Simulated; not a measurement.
# AlH2F (triplet): wB97M-V, B2PLYP, RPA-PBE over vertical spin and charge gaps and displaced geometries, cc-pVDZ

How well do these functionals follow the top wave-function level for AlH2F (triplet) over vertical spin and charge gaps and displaced geometries?

Method: cc-pVDZ, all electrons in the functionals, frozen cores in the correlation of double hybrids and RPA; program: unnamed code, Gaussian basis.

Plan: wB97M-V, B2PLYP, RPA-PBE, at charge 0, triplet; charge 0, singlet; charge 0, quintet; charge 1, doublet; charge 1, quartet; displaced geometry v1; displaced geometry v2.

44 further runs of the same task are left out: 16 for a known fault of the program, 11 that didn't finish, 17 set aside as unsound or not needed. Runs told in other sessions of the task aren't counted.

## 1. The geometry

The geometry is a PBE0/def2-TZVP stationary point (not a proven minimum).

4 atoms, charge 0, spin multiplicity 3.

Atoms are counted from 1 here; the program's logs count them from 0.

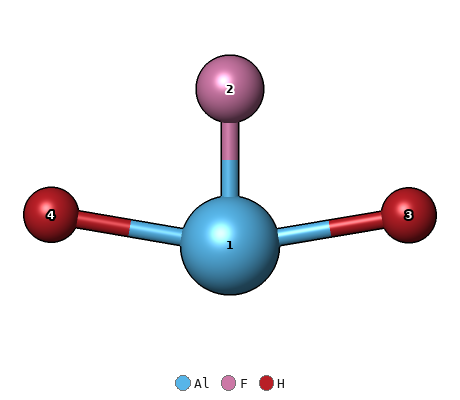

The geometry (aluminium blue, fluorine pink, hydrogen red); atoms are numbered from 1 in the order of the file.

No dispersion term is added; wB97M-V holds VV10 nonlocal correlation.

The geometry shown and the zero of energy belong to the point charge 0, triplet. The yardstick, UCCSDT(Q), and other wave-function levels (R restricted, U unrestricted, valence and pair active spaces) come from earlier runs.

## 2. wB97M-V, charge 0, triplet

in.yaml reads:

```yaml
crystal:
  periodic: [false, false, false]
  atoms:
    - {symbol: Al, position_ang: [0.000000, 0.000000, 0.674065]}
    - {symbol: F, position_ang: [0.000000, 0.000000, -0.994493]}
    - {symbol: H, position_ang: [0.000000, -1.900804, 0.350451]}
    - {symbol: H, position_ang: [0.000000, 1.900804, 0.350450]}
basis:
  gaussian: {orbitals: cc-pVDZ}
magnetization: {spin_polarized: true, initial_magnetization: 2}
hamiltonian: {xc: {name: wB97M-V}}
output: {forces: true, orbitals: {seedname: orbitals}}
```

Run with:

```bash
> dft run in.yaml --threads 1 --pin off --events-out ev --progress --plain --max-ram 2393MiB
```

Log, cut to the lines that bear on the results:

```text
Functional definition: wB97M-V
  name "wB97M-V"
  cite "Mardirossian & Head-Gordon, J. Chem. Phys. 144, 214110 (2016) doi:10.1063/1.4952647"
  cite "Becke, J. Chem. Phys. 107, 8554 (1997) doi:10.1063/1.475007"
  cite "Vydrov & Van Voorhis, J. Chem. Phys. 133, 244103 (2010) doi:10.1063/1.3521275"
  # Of w^i u^j: cxij and so on, Table III.
[...]
  gx(w, u) = 1 - cx + cx01*u + cx10*w
  gss(w, u) = css00 + css04*u^4 + css10*w + css20*w^2 + css43*w^4*u^3
  gos(w, u) = cos00 + cos10*w + (cos20 + cos21*u)*w^2 + (cos60 + cos61*u)*w^6
[...]
      + integral(e_c_pw_mod_opposite_spin*gos(b97_w_opposite, b97_u_opposite)) + vv10(b, c)
396 factors; integrals over basis functions are off by at most 1.3e-3 eV
128 factors; integrals over basis functions are off by at most 9.7e-6 eV
[...]
mean field -9341.38326647 eV, -343.2895032259 hartree, gradient 3.0e-5 eV, S^2 2.009844; 0 other end points of the search recorded, 0 dependent functions left out
[...]
reference -9341.38330716 eV, -343.2895047210 hartree; 13, 11 occupied and 29, 31 virtual orbitals, 396 factors
Total energy: -9341.38330716 eV, -343.2895047210 hartree
Atom 0 at     0.000000     0.000000     0.674065 Å, force     0.000000    -0.000000     1.333569 eV/Å
Atom 1 at     0.000000     0.000000    -0.994493 Å, force    -0.000000     0.000000    -1.237491 eV/Å
Atom 2 at     0.000000    -1.900804     0.350451 Å, force    -0.000000    -0.206024    -0.048039 eV/Å
Atom 3 at     0.000000     1.900804     0.350450 Å, force     0.000000     0.206024    -0.048039 eV/Å
Dipole moment:    -0.000000     0.000000     0.291558 e Å
```

It took 6.5 s on 1 thread of Arm Neoverse V2, shared host.

From the report: ⟨S²⟩ of the determinant 2.010 (pure triplet: 2.00).

## 3. wB97M-V, charge 0, singlet

Changes to in.yaml since step 2:

```diff
@@ -9,3 +9,3 @@
   gaussian: {orbitals: cc-pVDZ}
-magnetization: {spin_polarized: true, initial_magnetization: 2}
+magnetization: {spin_polarized: true, initial_magnetization: 0}
 hamiltonian: {xc: {name: wB97M-V}}
```

Launched as before.

Log, cut to the lines that bear on the results:

```text
Functional definition: wB97M-V
  name "wB97M-V"
  cite "Mardirossian & Head-Gordon, J. Chem. Phys. 144, 214110 (2016) doi:10.1063/1.4952647"
  cite "Becke, J. Chem. Phys. 107, 8554 (1997) doi:10.1063/1.475007"
  cite "Vydrov & Van Voorhis, J. Chem. Phys. 133, 244103 (2010) doi:10.1063/1.3521275"
  # Of w^i u^j: cxij and so on, Table III.
[...]
  gx(w, u) = 1 - cx + cx01*u + cx10*w
  gss(w, u) = css00 + css04*u^4 + css10*w + css20*w^2 + css43*w^4*u^3
  gos(w, u) = cos00 + cos10*w + (cos20 + cos21*u)*w^2 + (cos60 + cos61*u)*w^6
[...]
      + integral(e_c_pw_mod_opposite_spin*gos(b97_w_opposite, b97_u_opposite)) + vv10(b, c)
396 factors; integrals over basis functions are off by at most 1.3e-3 eV
128 factors; integrals over basis functions are off by at most 9.7e-6 eV
[...]
mean field -9343.48098967 eV, -343.3665931314 hartree, gradient 1.9e-5 eV, S^2 0.000000; 1 other end points of the search recorded, 0 dependent functions left out
[...]
reference -9343.48103221 eV, -343.3665946948 hartree; 12, 12 occupied and 30, 30 virtual orbitals, 396 factors
Total energy: -9343.48103221 eV, -343.3665946948 hartree
Atom 0 at     0.000000     0.000000     0.674065 Å, force     0.000000     0.000000    -1.891066 eV/Å
Atom 1 at     0.000000     0.000000    -0.994493 Å, force    -0.000000     0.000000    -1.607512 eV/Å
Atom 2 at     0.000000    -1.900804     0.350451 Å, force    -0.000000     1.898678     1.749289 eV/Å
Atom 3 at     0.000000     1.900804     0.350450 Å, force     0.000000    -1.898678     1.749289 eV/Å
Dipole moment:    -0.000000     0.000000     0.743151 e Å
```

Run time: 6 s. Hardware: 1 thread of Arm Neoverse V2, shared host.

From the report: ⟨S²⟩ of the determinant 0.000 (pure singlet: 0.00).

From charge 0, triplet: -202.4 kJ/mol.

## 4. wB97M-V, charge 0, quintet

Changes to in.yaml since step 3:

```diff
@@ -9,3 +9,3 @@
   gaussian: {orbitals: cc-pVDZ}
-magnetization: {spin_polarized: true, initial_magnetization: 0}
+magnetization: {spin_polarized: true, initial_magnetization: 4}
 hamiltonian: {xc: {name: wB97M-V}}
```

Same command.

Log, cut to the lines that bear on the results:

```text
Functional definition: wB97M-V
  name "wB97M-V"
  cite "Mardirossian & Head-Gordon, J. Chem. Phys. 144, 214110 (2016) doi:10.1063/1.4952647"
  cite "Becke, J. Chem. Phys. 107, 8554 (1997) doi:10.1063/1.475007"
  cite "Vydrov & Van Voorhis, J. Chem. Phys. 133, 244103 (2010) doi:10.1063/1.3521275"
  # Of w^i u^j: cxij and so on, Table III.
[...]
  gx(w, u) = 1 - cx + cx01*u + cx10*w
  gss(w, u) = css00 + css04*u^4 + css10*w + css20*w^2 + css43*w^4*u^3
  gos(w, u) = cos00 + cos10*w + (cos20 + cos21*u)*w^2 + (cos60 + cos61*u)*w^6
[...]
      + integral(e_c_pw_mod_opposite_spin*gos(b97_w_opposite, b97_u_opposite)) + vv10(b, c)
396 factors; integrals over basis functions are off by at most 1.3e-3 eV
128 factors; integrals over basis functions are off by at most 9.7e-6 eV
[...]
mean field -9336.68640532 eV, -343.1168967622 hartree, gradient 6.8e-5 eV, S^2 6.002490; 0 other end points of the search recorded, 0 dependent functions left out
[...]
reference -9336.68644354 eV, -343.1168981669 hartree; 14, 10 occupied and 28, 32 virtual orbitals, 396 factors
Total energy: -9336.68644354 eV, -343.1168981669 hartree
Atom 0 at     0.000000     0.000000     0.674065 Å, force     0.000000     0.000000     2.684304 eV/Å
Atom 1 at     0.000000     0.000000    -0.994493 Å, force    -0.000000     0.000000    -1.671143 eV/Å
Atom 2 at     0.000000    -1.900804     0.350451 Å, force    -0.000000    -1.165993    -0.506581 eV/Å
Atom 3 at     0.000000     1.900804     0.350450 Å, force    -0.000000     1.165993    -0.506581 eV/Å
Dipole moment:    -0.000000    -0.000000     0.241773 e Å
```

Wall time 6 s (1 thread of Arm Neoverse V2, shared host).

From the report: ⟨S²⟩ of the determinant 6.002 (pure quintet: 6.00).

From charge 0, triplet: +453.2 kJ/mol.

## 5. wB97M-V, charge 1, doublet

Changes to in.yaml since step 4:

```diff
@@ -9,4 +9,5 @@
   gaussian: {orbitals: cc-pVDZ}
-magnetization: {spin_polarized: true, initial_magnetization: 4}
+total_charge: 1
+magnetization: {spin_polarized: true, initial_magnetization: 1}
 hamiltonian: {xc: {name: wB97M-V}}
-output: {forces: true, orbitals: {seedname: orbitals}}
+output: {orbitals: {seedname: orbitals}}
```

Same command.

Log, cut to the lines that bear on the results:

```text
Functional definition: wB97M-V
  name "wB97M-V"
  cite "Mardirossian & Head-Gordon, J. Chem. Phys. 144, 214110 (2016) doi:10.1063/1.4952647"
  cite "Becke, J. Chem. Phys. 107, 8554 (1997) doi:10.1063/1.475007"
  cite "Vydrov & Van Voorhis, J. Chem. Phys. 133, 244103 (2010) doi:10.1063/1.3521275"
  # Of w^i u^j: cxij and so on, Table III.
[...]
  gx(w, u) = 1 - cx + cx01*u + cx10*w
  gss(w, u) = css00 + css04*u^4 + css10*w + css20*w^2 + css43*w^4*u^3
  gos(w, u) = cos00 + cos10*w + (cos20 + cos21*u)*w^2 + (cos60 + cos61*u)*w^6
[...]
      + integral(e_c_pw_mod_opposite_spin*gos(b97_w_opposite, b97_u_opposite)) + vv10(b, c)
393 factors; integrals over basis functions are off by at most 1.3e-3 eV
128 factors; integrals over basis functions are off by at most 9.7e-6 eV
[...]
mean field -9333.61247638 eV, -343.0039319572 hartree, gradient 8.1e-5 eV, S^2 0.873525; 0 other end points of the search recorded, 0 dependent functions left out
reference -9333.61251741 eV, -343.0039334649 hartree; 12, 11 occupied and 30, 31 virtual orbitals, 393 factors
Total energy: -9333.61251741 eV, -343.0039334649 hartree
```

It took 5 s on 1 thread of Arm Neoverse V2, shared host.

From the report: ⟨S²⟩ of the determinant 0.874 (pure doublet: 0.75).

From charge 0, triplet: +749.8 kJ/mol.

## 6. wB97M-V, charge 1, quartet

Changes to in.yaml since step 5:

```diff
@@ -10,3 +10,3 @@
 total_charge: 1
-magnetization: {spin_polarized: true, initial_magnetization: 1}
+magnetization: {spin_polarized: true, initial_magnetization: 3}
 hamiltonian: {xc: {name: wB97M-V}}
```

Same command.

Log, cut to the lines that bear on the results:

```text
Functional definition: wB97M-V
  name "wB97M-V"
  cite "Mardirossian & Head-Gordon, J. Chem. Phys. 144, 214110 (2016) doi:10.1063/1.4952647"
  cite "Becke, J. Chem. Phys. 107, 8554 (1997) doi:10.1063/1.475007"
  cite "Vydrov & Van Voorhis, J. Chem. Phys. 133, 244103 (2010) doi:10.1063/1.3521275"
  # Of w^i u^j: cxij and so on, Table III.
[...]
  gx(w, u) = 1 - cx + cx01*u + cx10*w
  gss(w, u) = css00 + css04*u^4 + css10*w + css20*w^2 + css43*w^4*u^3
  gos(w, u) = cos00 + cos10*w + (cos20 + cos21*u)*w^2 + (cos60 + cos61*u)*w^6
[...]
      + integral(e_c_pw_mod_opposite_spin*gos(b97_w_opposite, b97_u_opposite)) + vv10(b, c)
394 factors; integrals over basis functions are off by at most 1.3e-3 eV
128 factors; integrals over basis functions are off by at most 9.7e-6 eV
[...]
mean field -9330.78968759 eV, -342.9001963824 hartree, gradient 4.2e-5 eV, S^2 3.753760; 0 other end points of the search recorded, 0 dependent functions left out
reference -9330.78972803 eV, -342.9001978685 hartree; 13, 10 occupied and 29, 32 virtual orbitals, 394 factors
Total energy: -9330.78972803 eV, -342.9001978685 hartree
```

Wall time 4.7 s (1 thread of Arm Neoverse V2, shared host).

From the report: ⟨S²⟩ of the determinant 3.754 (pure quartet: 3.75).

From charge 0, triplet: +1022.1 kJ/mol.

## 7. wB97M-V, displaced geometry v1

in.yaml reads:

```yaml
crystal:
  periodic: [false, false, false]
  atoms:
    - {symbol: Al, position_ang: [0.000509, 0.005896, 0.680112]}
    - {symbol: F, position_ang: [-0.000325, -0.010247, -0.999599]}
    - {symbol: H, position_ang: [0.047639, -1.851741, 0.302731]}
    - {symbol: H, position_ang: [-0.055137, 1.887053, 0.332534]}
basis:
  gaussian: {orbitals: cc-pVDZ}
magnetization: {spin_polarized: true, initial_magnetization: 2}
hamiltonian: {xc: {name: wB97M-V}}
output: {forces: true, orbitals: {seedname: orbitals}}
```

Same command.

Log, cut to the lines that bear on the results:

```text
Functional definition: wB97M-V
  name "wB97M-V"
  cite "Mardirossian & Head-Gordon, J. Chem. Phys. 144, 214110 (2016) doi:10.1063/1.4952647"
  cite "Becke, J. Chem. Phys. 107, 8554 (1997) doi:10.1063/1.475007"
  cite "Vydrov & Van Voorhis, J. Chem. Phys. 133, 244103 (2010) doi:10.1063/1.3521275"
  # Of w^i u^j: cxij and so on, Table III.
[...]
  gx(w, u) = 1 - cx + cx01*u + cx10*w
  gss(w, u) = css00 + css04*u^4 + css10*w + css20*w^2 + css43*w^4*u^3
  gos(w, u) = cos00 + cos10*w + (cos20 + cos21*u)*w^2 + (cos60 + cos61*u)*w^6
[...]
      + integral(e_c_pw_mod_opposite_spin*gos(b97_w_opposite, b97_u_opposite)) + vv10(b, c)
395 factors; integrals over basis functions are off by at most 1.3e-3 eV
128 factors; integrals over basis functions are off by at most 9.6e-6 eV
[...]
mean field -9341.38476031 eV, -343.2895581234 hartree, gradient 4.1e-5 eV, S^2 2.010074; 0 other end points of the search recorded, 0 dependent functions left out
[...]
reference -9341.38480071 eV, -343.2895596082 hartree; 13, 11 occupied and 29, 31 virtual orbitals, 395 factors
Total energy: -9341.38480071 eV, -343.2895596082 hartree
Atom 0 at     0.000509     0.005896     0.680112 Å, force     0.000715     0.141163     1.073340 eV/Å
Atom 1 at    -0.000325    -0.010247    -0.999599 Å, force    -0.000106     0.004573    -0.970129 eV/Å
Atom 2 at     0.047639    -1.851741     0.302731 Å, force     0.006304    -0.319328    -0.061780 eV/Å
Atom 3 at    -0.055137     1.887053     0.332534 Å, force    -0.006913     0.173592    -0.041431 eV/Å
Dipole moment:     0.000014    -0.009539     0.293287 e Å
```

Run time: 7 s. Hardware: 1 thread of Arm Neoverse V2, shared host.

From the report: ⟨S²⟩ of the determinant 2.010 (pure triplet: 2.00).

From charge 0, triplet: -0.1 kJ/mol.

## 8. wB97M-V, displaced geometry v2

in.yaml reads:

```yaml
crystal:
  periodic: [false, false, false]
  atoms:
    - {symbol: Al, position_ang: [0.067224, -0.001144, 0.668950]}
    - {symbol: F, position_ang: [-0.097650, 0.007230, -0.988014]}
    - {symbol: H, position_ang: [-0.021029, -1.925998, 0.348748]}
    - {symbol: H, position_ang: [0.062079, 1.820341, 0.366964]}
basis:
  gaussian: {orbitals: cc-pVDZ}
magnetization: {spin_polarized: true, initial_magnetization: 2}
hamiltonian: {xc: {name: wB97M-V}}
output: {forces: true, orbitals: {seedname: orbitals}}
```

Same command.

Log, cut to the lines that bear on the results:

```text
Functional definition: wB97M-V
  name "wB97M-V"
  cite "Mardirossian & Head-Gordon, J. Chem. Phys. 144, 214110 (2016) doi:10.1063/1.4952647"
  cite "Becke, J. Chem. Phys. 107, 8554 (1997) doi:10.1063/1.475007"
  cite "Vydrov & Van Voorhis, J. Chem. Phys. 133, 244103 (2010) doi:10.1063/1.3521275"
  # Of w^i u^j: cxij and so on, Table III.
[...]
  gx(w, u) = 1 - cx + cx01*u + cx10*w
  gss(w, u) = css00 + css04*u^4 + css10*w + css20*w^2 + css43*w^4*u^3
  gos(w, u) = cos00 + cos10*w + (cos20 + cos21*u)*w^2 + (cos60 + cos61*u)*w^6
[...]
      + integral(e_c_pw_mod_opposite_spin*gos(b97_w_opposite, b97_u_opposite)) + vv10(b, c)
395 factors; integrals over basis functions are off by at most 1.3e-3 eV
128 factors; integrals over basis functions are off by at most 1.0e-5 eV
[...]
mean field -9341.37143610 eV, -343.2890684678 hartree, gradient 5.3e-5 eV, S^2 2.009635; 0 other end points of the search recorded, 0 dependent functions left out
[...]
reference -9341.37147684 eV, -343.2890699648 hartree; 13, 11 occupied and 29, 31 virtual orbitals, 395 factors
Total energy: -9341.37147684 eV, -343.2890699648 hartree
Atom 0 at     0.067224    -0.001144     0.668950 Å, force     0.177181     0.548643     1.484733 eV/Å
Atom 1 at    -0.097650     0.007230    -0.988014 Å, force    -0.140075    -0.322845    -1.363079 eV/Å
Atom 2 at    -0.021029    -1.925998     0.348748 Å, force    -0.042087    -0.415357    -0.225206 eV/Å
Atom 3 at     0.062079     1.820341     0.366964 Å, force     0.004981     0.189559     0.103553 eV/Å
Dipole moment:     0.024207    -0.091323     0.284488 e Å
```

It took 6.5 s on 1 thread of Arm Neoverse V2, shared host.

From the report: ⟨S²⟩ of the determinant 2.010 (pure triplet: 2.00).

From charge 0, triplet: +1.1 kJ/mol.

## 9. B2PLYP, charge 0, triplet

in.yaml reads:

```yaml
crystal:
  periodic: [false, false, false]
  atoms:
    - {symbol: Al, position_ang: [0.000000, 0.000000, 0.674065]}
    - {symbol: F, position_ang: [0.000000, 0.000000, -0.994493]}
    - {symbol: H, position_ang: [0.000000, -1.900804, 0.350451]}
    - {symbol: H, position_ang: [0.000000, 1.900804, 0.350450]}
basis:
  gaussian: {orbitals: cc-pVDZ}
magnetization: {spin_polarized: true, initial_magnetization: 2}
hamiltonian: {xc: {name: B2PLYP}}
correlation: {electrons: outside_noble_gas}
```

The command is unchanged.

Log, cut to the lines that bear on the results:

```text
Functional definition: B2PLYP
  name "B2PLYP"
  cite "Grimme, J. Chem. Phys. 124, 034108 (2006) doi:10.1063/1.2148954"
  cite "Becke, Phys. Rev. A 38, 3098 (1988) doi:10.1103/PhysRevA.38.3098"
  cite "Lee, Yang & Parr, Phys. Rev. B 37, 785 (1988) doi:10.1103/PhysRevB.37.785"
[...]
396 factors; integrals over basis functions are off by at most 1.3e-3 eV
[...]
mean field -9335.28399999 eV, -343.0653593169 hartree, gradient 2.2e-6 eV, S^2 2.019687; 2 other end points of the search recorded, 0 dependent functions left out
6 core orbitals not correlated: weight in the atoms' cores, before any rotation towards them, 1.000 or more for the frozen orbitals, at most 0.000 for the correlated occupied ones
reference -9335.28413683 eV, -343.0653643457 hartree; 7, 5 occupied and 29, 31 virtual orbitals, 396 factors
second order -8.37292440 eV of doubles, -0.00000000 eV of singles
Total energy: -9337.54482642 eV, -343.1484431557 hartree
```

Run time: 1.5 s. Hardware: 1 thread of Arm Neoverse V2, shared host.

From the report: ⟨S²⟩ of the determinant 2.020 (pure triplet: 2.00).

## 10. B2PLYP, charge 0, singlet

Changes to in.yaml since step 9:

```diff
@@ -9,3 +9,3 @@
   gaussian: {orbitals: cc-pVDZ}
-magnetization: {spin_polarized: true, initial_magnetization: 2}
+magnetization: {spin_polarized: true, initial_magnetization: 0}
 hamiltonian: {xc: {name: B2PLYP}}
```

Same command.

Log, cut to the lines that bear on the results:

```text
Functional definition: B2PLYP
  name "B2PLYP"
  cite "Grimme, J. Chem. Phys. 124, 034108 (2006) doi:10.1063/1.2148954"
  cite "Becke, Phys. Rev. A 38, 3098 (1988) doi:10.1103/PhysRevA.38.3098"
  cite "Lee, Yang & Parr, Phys. Rev. B 37, 785 (1988) doi:10.1103/PhysRevB.37.785"
[...]
396 factors; integrals over basis functions are off by at most 1.3e-3 eV
[...]
mean field -9337.07175861 eV, -343.1310582345 hartree, gradient 1.7e-6 eV, S^2 0.072254; 4 other end points of the search recorded, 0 dependent functions left out
6 core orbitals not correlated: weight in the atoms' cores, before any rotation towards them, 1.000 or more for the frozen orbitals, at most 0.000 for the correlated occupied ones
reference -9337.07189322 eV, -343.1310631814 hartree; 6, 6 occupied and 30, 30 virtual orbitals, 396 factors
second order -8.82717463 eV of doubles, -0.00000000 eV of singles
Total energy: -9339.45523038 eV, -343.2186492062 hartree
```

Wall time 4.1 s (1 thread of Arm Neoverse V2, shared host).

From the report: ⟨S²⟩ of the determinant 0.072 (pure singlet: 0.00).

From charge 0, triplet: -184.3 kJ/mol.

## 11. B2PLYP, charge 0, quintet

Changes to in.yaml since step 10:

```diff
@@ -9,3 +9,3 @@
   gaussian: {orbitals: cc-pVDZ}
-magnetization: {spin_polarized: true, initial_magnetization: 0}
+magnetization: {spin_polarized: true, initial_magnetization: 4}
 hamiltonian: {xc: {name: B2PLYP}}
```

Launched as before.

Log, cut to the lines that bear on the results:

```text
Functional definition: B2PLYP
  name "B2PLYP"
  cite "Grimme, J. Chem. Phys. 124, 034108 (2006) doi:10.1063/1.2148954"
  cite "Becke, Phys. Rev. A 38, 3098 (1988) doi:10.1103/PhysRevA.38.3098"
  cite "Lee, Yang & Parr, Phys. Rev. B 37, 785 (1988) doi:10.1103/PhysRevB.37.785"
[...]
396 factors; integrals over basis functions are off by at most 1.3e-3 eV
[...]
mean field -9331.22942778 eV, -342.9163565365 hartree, gradient 6.0e-6 eV, S^2 6.004000; 0 other end points of the search recorded, 0 dependent functions left out
6 core orbitals not correlated: weight in the atoms' cores, before any rotation towards them, 1.000 or more for the frozen orbitals, at most 0.000 for the correlated occupied ones
reference -9331.22956729 eV, -342.9163616632 hartree; 8, 4 occupied and 28, 32 virtual orbitals, 396 factors
second order -7.28720602 eV of doubles, -0.00000000 eV of singles
Total energy: -9333.19711291 eV, -342.9886676313 hartree
```

It took 1.3 s on 1 thread of Arm Neoverse V2, shared host.

From the report: ⟨S²⟩ of the determinant 6.004 (pure quintet: 6.00).

From charge 0, triplet: +419.5 kJ/mol.

## 12. B2PLYP, charge 1, doublet

Changes to in.yaml since step 11:

```diff
@@ -9,3 +9,4 @@
   gaussian: {orbitals: cc-pVDZ}
-magnetization: {spin_polarized: true, initial_magnetization: 4}
+total_charge: 1
+magnetization: {spin_polarized: true, initial_magnetization: 1}
 hamiltonian: {xc: {name: B2PLYP}}
```

Same command.

Log, cut to the lines that bear on the results:

```text
Functional definition: B2PLYP
  name "B2PLYP"
  cite "Grimme, J. Chem. Phys. 124, 034108 (2006) doi:10.1063/1.2148954"
  cite "Becke, Phys. Rev. A 38, 3098 (1988) doi:10.1103/PhysRevA.38.3098"
  cite "Lee, Yang & Parr, Phys. Rev. B 37, 785 (1988) doi:10.1103/PhysRevB.37.785"
[...]
393 factors; integrals over basis functions are off by at most 1.3e-3 eV
[...]
mean field -9327.52070695 eV, -342.7800635597 hartree, gradient 1.9e-6 eV, S^2 1.021181; 1 other end points of the search recorded, 0 dependent functions left out
6 core orbitals not correlated: weight in the atoms' cores, before any rotation towards them, 1.000 or more for the frozen orbitals, at most 0.000 for the correlated occupied ones
reference -9327.52083295 eV, -342.7800681903 hartree; 6, 5 occupied and 30, 31 virtual orbitals, 393 factors
second order -8.06284647 eV of doubles, -0.00000000 eV of singles
Total energy: -9329.69780150 eV, -342.8600703088 hartree
```

Run time: 1.9 s. Hardware: 1 thread of Arm Neoverse V2, shared host.

From the report: ⟨S²⟩ of the determinant 1.021 (pure doublet: 0.75).

From charge 0, triplet: +757.1 kJ/mol.

(Part 1 of 2 ends here.)
